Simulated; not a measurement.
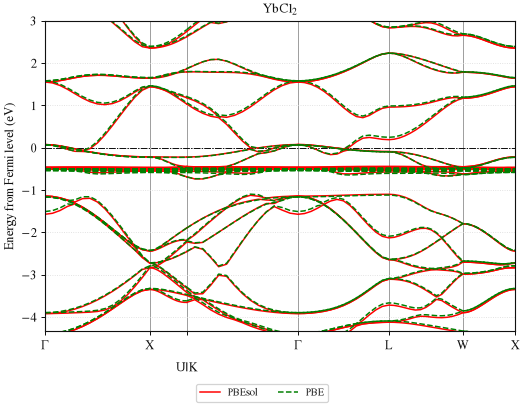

Band structures of YbCl₂, space group Fd-3m, 6 atoms in the cell, by two methods on the same cell. Each is counted from its own Fermi level.

Question: How do the methods compare?

Answer: Both give a metal. The 18 bands that come within 1 eV of the Fermi level differ by 0.03 eV on average and by 0.06 eV at most (between Γ and L).

Settings. PBEsol: DFT PBEsol, scalar-relativistic, plane waves, PAW, no spin polarisation, 8×8×8 k mesh, 420 eV cutoff, Gaussian smearing of 0.1 eV. PBE: DFT PBE, scalar-relativistic, plane waves, PAW, no spin polarisation, 8×8×8 k mesh, 420 eV cutoff.

The structure is an invented one, so it need not be a known or stable phase. Spin-orbit coupling is left out, which matters for Yb.

Wall-clock times with 6 atoms in the input: PBE single point, 77 s; PBEsol single point, 80 s. They ran on one thread of AMD EPYC 7R43 (Zen 3). The times give a sense of scale, and aren't a controlled comparison. The hosts were shared, and the program was a development build.
